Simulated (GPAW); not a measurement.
Consider BeS (F-43m).

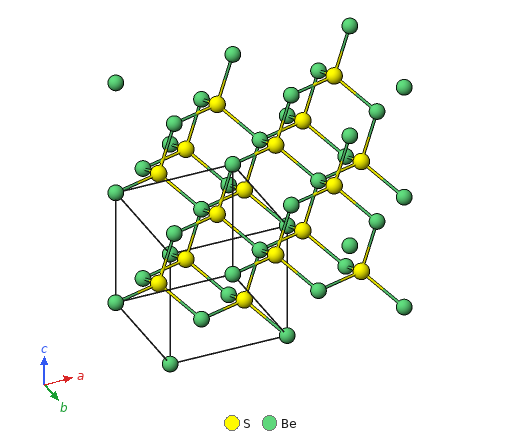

The structure (sulfur yellow, beryllium green). Bonds to atoms that aren't drawn are left out. 2×1×2 conventional cells are drawn. Some periodic images of atoms are drawn too.

```xyz
2
Lattice="0.0000 2.4250 2.4250 2.4250 0.0000 2.4250 2.4250 2.4250 0.0000" Properties=species:S:1:pos:R:3 pbc="T T T"
S     3.6375    3.6375    3.6375
Be    0.0000    0.0000    0.0000
```

Absorber: atom 1, with 4 Be at 2.10 Å (tetrahedral, site symmetry -43m). Method: GPAW, PBE, full core hole (charged cell), 12-atom cell with 5.9 Å between holes, 5×4×5 k points, dipole transitions, Gaussian full width 0.9 eV up to 4 eV, rising linearly to 3.5 eV at 25 eV.

The database entry behind the starting cell differs from later determinations by our own check (0.1 to 0.3 % short, probably kX units), so it need not match the best structure at ambient conditions.

**Question.** Predict the near-edge structure at the S K edge.

Main maxima up to 24 eV above the zero (height): 3.5 eV (2.03) and 13.7 eV (1.12). A K edge sees empty p states on the absorber. The total-energy difference plus the lowest empty eigenvalue puts the zero at 2484.89 eV. One term is added: -16.94 eV, since the hole is spin-paired here and a spin-polarised one costs that much less in the free atom (computed apart). The photon energy is then 2467.95 eV. The functional and the charged cell's background leave an error of a few eV in such absolute values.

The S K spectrum (energy from the lowest empty level; intensity scaled to a mean of 1 over the first 20 eV):

| E (eV) | intensity |
| --- | --- |
| -2.0 | 0.00 |
| -0.5 | 0.00 |
| 1.0 | 0.24 |
| 2.5 | 1.67 |
| 4.0 | 1.91 |
| 5.5 | 1.48 |
| 7.0 | 1.20 |
| 8.5 | 0.97 |
| 10.0 | 0.96 |
| 11.5 | 0.88 |
| 13.0 | 1.04 |
| 14.5 | 1.01 |
| 16.0 | 0.75 |
| 17.5 | 0.68 |
| 19.0 | 0.57 |
| 20.5 | 0.52 |
| 22.0 | 0.55 |
| 23.5 | 0.60 |
| 25.0 | 0.64 |
| 26.5 | 0.64 |
| 28.0 | 0.60 |

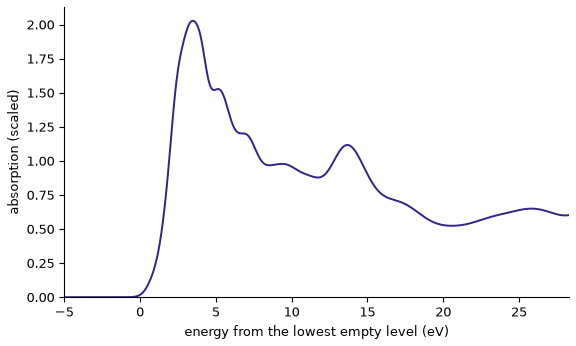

The S K edge.

The holes are only 5.9 Å apart, so the shape is probably not converged with cell size; no larger cell was run here. The mesh is coarse (0.28 Å⁻¹ between points), so small maxima may be mesh ripples. The structure is a published determination, not relaxed.

Measured cost of the runs behind these results (GPAW, PBE, BeS, cutoff 430 eV), all on 4 MPI ranks of AMD EPYC 9R14 (Zen 4), shared host:

| run | atoms | k-mesh | spectrum's k-mesh | empty bands | core hole | wall time |
| --- | --- | --- | --- | --- | --- | --- |
| SCF | 2 | 9×9×9 | – | – | – | 3.6 s |
| core-level spectrum | 12 | 4×3×4 | 5×4×5 | 105 | FCH | 41 s |

[Banner, clock and machine lines of the logs are left out without a mark of their own.]

[Logs are printed without paths, hosts, clocks, repeated set-up lines and the standing remarks that a program may print on its own settings, such as how far it seeks lower states.]

[Hosts, paths, dates, database ids (printed as entryN), source tags and the programs' standing remarks are cut or masked in the printed files.]

[Lists of maxima count a maximum above −3 eV only where it reaches 4 % of the highest in the window and stands out from its surroundings by 2 % of it (1.5 % where it reaches 55 %); shoulders and weaker maxima are passed over, and of the rest the first, up to two pre-edge ones and the few strongest are named.]
